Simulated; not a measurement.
# How the magnetic order of MnSe melts

MnSe, hexagonal, space group P6₃/mmc (No. 194); a = 3.859 Å and c = 5.972 Å. Classical Heisenberg spins (512 of them), simulated by Monte Carlo with exchange couplings computed with PBEsol with a Hubbard term (U − J = 4.0 eV on Mn, a chosen value on which the result depends).

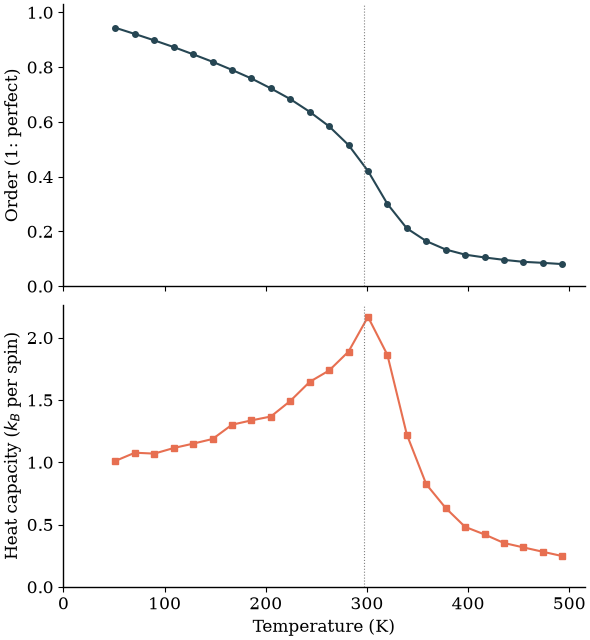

The heat capacity peaks near 297 K, where the antiferromagnetic order breaks down; the grid of temperatures makes this uncertain by some 19 K. Mean-field theory with the same couplings puts the transition at 431 K, about 50 % higher, because it leaves out the fluctuations of neighbouring spins. Couplings and temperature belong to the order that was computed; the real material may order differently. Above the peak a little order remains because the simulated piece of crystal is finite, and the scatter of the points is statistical. Towards low temperature the heat capacity tends to one k_B per spin, not to zero: the spins are classical vectors. A weak magnetic anisotropy is included.

The structure is taken as given: this run doesn't tell whether it is the form that the compound takes at room conditions.

Run time: 2.5 min on 4 threads of Arm Neoverse V1, shared host (SCF, exchange couplings and bands, from a saved state, PBEsol+U, spin-polarised, MnSe, 4 atoms, k-mesh 8×8×4, cutoff 420 eV). The earlier runs whose files it reads are not counted.
